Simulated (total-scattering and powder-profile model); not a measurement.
# Pair distribution function of CuPbBiS₃

Aikinite (CuPbBiS₃) (space group Pnma, No. 62), with a = 11.638 Å, b = 4.039 Å and c = 11.319 Å. G(r) = 4πr(ρ(r) − ρ₀) was simulated for X-rays from the atoms' positions and thermal motion, cut at Q = 27 Å⁻¹ as a measurement would be.

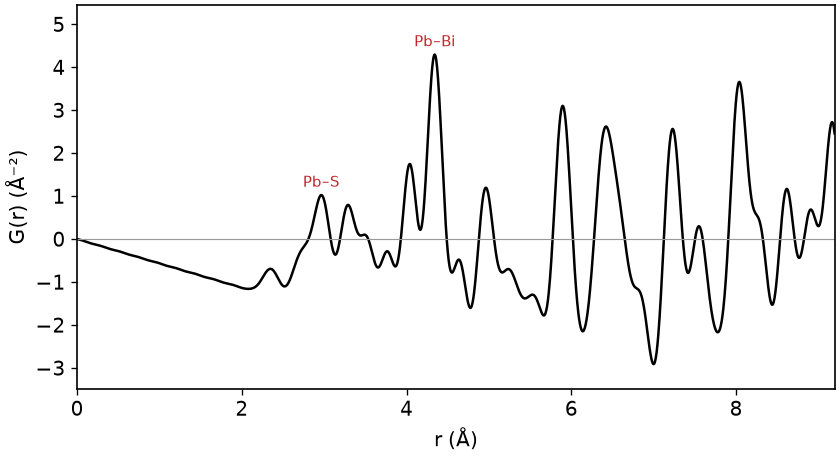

The first peak, at 2.35 Å, comes from Cu–S pairs: in the structure Cu has four S neighbours at 2.31 to 2.40 Å. Bi–S pairs at 2.66 to 2.76 Å lie under the same peak or beside it. Next come Pb–S pairs at 2.89 to 2.99 Å and Bi–S pairs at 2.95 Å. Below the first distance there are no pairs, so G(r) falls along −4πρ₀r, here with ρ₀ = 0.045 atoms/Å³; the ripples on that line and between the peaks come from the cut at Q = 27 Å⁻¹. With X-rays a pair counts by the product of its electrons: Bi–Bi weighs 27 times as much as S–S.

| pair | distance (Å) | neighbours per first atom |
| --- | --- | --- |
| Cu–S | 2.31 to 2.40 | 4 |
| Bi–S | 2.66 to 2.76 | 3 |
| Pb–S | 2.89 to 2.99 | 5 |
| Bi–S | 2.95 | 2 |
| Bi–S | 3.16 | 1 |
| Pb–S | 3.26 | 2 |
| Cu–Pb | 3.29 to 3.38 | 3 |
